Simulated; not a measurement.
Input of the run:

```
crystal:
  lattice:
    - [-2.065943863, -3.5783197422, 6.7300171656]
    - [-2.065943863, -3.5783197422, -6.7300171656]
    - [8.2637754622, 5.8e-09, 0.0]
  atoms:
    - { symbol: Ag, position: [0.2496474252, 0.7445211973, -0.0076694459] }
    - { symbol: Ag, position: [0.2427620451, 0.7405646528, 0.4984893533] }
    - { symbol: Ag, position: [0.7525792681, 0.2531483331, 0.0029821788] }
    - { symbol: Ag, position: [0.7581061458, 0.2557557314, 0.4976156005] }
    - { symbol: Eu, position: [0.5003909665, 0.4981486999, -0.0021838205], spin: 6.0 }
    - { symbol: Gd, position: [0.5004905978, 0.4981958457, 0.497951582], spin: 7.72 }
    - { symbol: Gd, position: [0.0006036564, -0.0015130005, -0.0019866142], spin: 7.72 }
    - { symbol: Gd, position: [0.0004121185, -0.0018945773, 0.4977050107], spin: 7.72 }
    - { symbol: Se, position: [0.2808381966, 0.0129763246, 0.8216066163] }
    - { symbol: Se, position: [0.2918942673, 0.0400397632, 0.3308877536] }
    - { symbol: Se, position: [0.8097057297, 0.541759627, 0.8217210784] }
    - { symbol: Se, position: [0.8067668478, 0.5448446156, 0.3509715291] }
    - { symbol: Se, position: [0.7199864671, 0.9835629734, 0.1739220481] }
    - { symbol: Se, position: [0.7090507759, 0.9565176252, 0.6647260254] }
    - { symbol: Se, position: [0.1916839594, 0.4552335886, 0.174407638] }
    - { symbol: Se, position: [0.1938737836, 0.4512744655, 0.6446570971] }
  host:
    lattice:
      - [4.1318877311, 2.9e-09, 0.0]
      - [-2.0659438681, 3.5783197393, 0.0]
      - [0.0, 0.0, 6.7300171656]
    atoms:
      - { symbol: Ag, position: [0.0, 0.0, 0.5] }
      - { symbol: Gd, position: [0.0, 0.0, 0.0] }
      - { symbol: Se, position: [0.3333333333, 0.6666666667, 0.249366008] }
      - { symbol: Se, position: [0.6666666667, 0.3333333333, 0.750633992] }
basis:
  ecutwfc: 420
  xc_grid: 2
kpoints:
  mp_grid: { grid: [1, 1, 1], shift: [0.0, 0.0, 0.0] }
hamiltonian:
  xc: pbe
  hubbard:
    sites:
      - { species: Eu, l: f, u_eff: 6.0 }
      - { species: Gd, l: f, u_eff: 6.0 }
scf:
  occupations: { method: gaussian, width: 0.02 }
output:
  forces: true
  stress: false
  eigenvalues: true
  populations: true
  hubbard: { sites: [{ species: Eu, l: f }, { species: Gd, l: f }] }
magnetization:
  spin_polarized: true
```

Command:
```bash
dft run input.yaml --threads 8 --pin off --max-ram 14336MiB --backend cpu --events-out ev --progress --plain --runs-dir out
```

How will the Eu f shell be filled?

Counting eigenvalues over 0.6 as filled, Eu (atom A) has 7 filled f states (f⁷), 7 up and 0 down; the eigenvalues sum to 7.0; Gd (atom B) has 7 filled f states (f⁷), 7 up and 0 down; the eigenvalues sum to 7.1.

The run may have settled in a state above the lowest, so this need not be the ground state. The atoms aren't at rest in this cell (largest force 0.9 eV/Å), so the relaxed material can differ. The k mesh is coarse for this system. Spin-orbit coupling is left out, which matters for Gd and Eu. Open shells can settle in several states, and this one need not be the lowest.

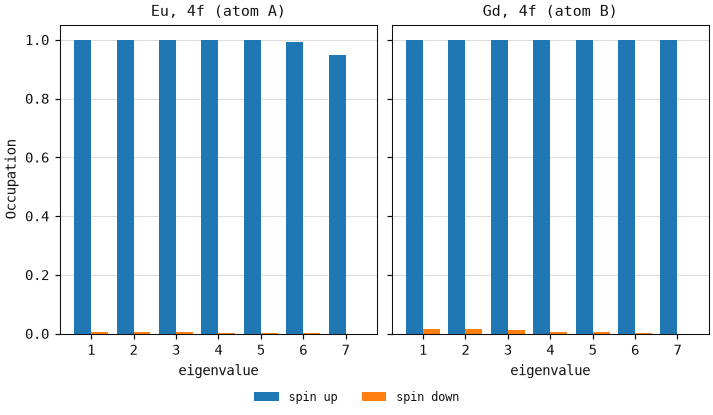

Eigenvalues of the local occupation matrix of the f shell, one panel for each unlike atom (Löwdin-orthogonalised atomic projectors).

The PBE+U single point behind this (16 atoms in its input) took 6.1 s of wall time on 8 threads of Arm Neoverse V1, with a peak memory of 0.92 GiB. The machine was shared with other jobs. The program was a development build.
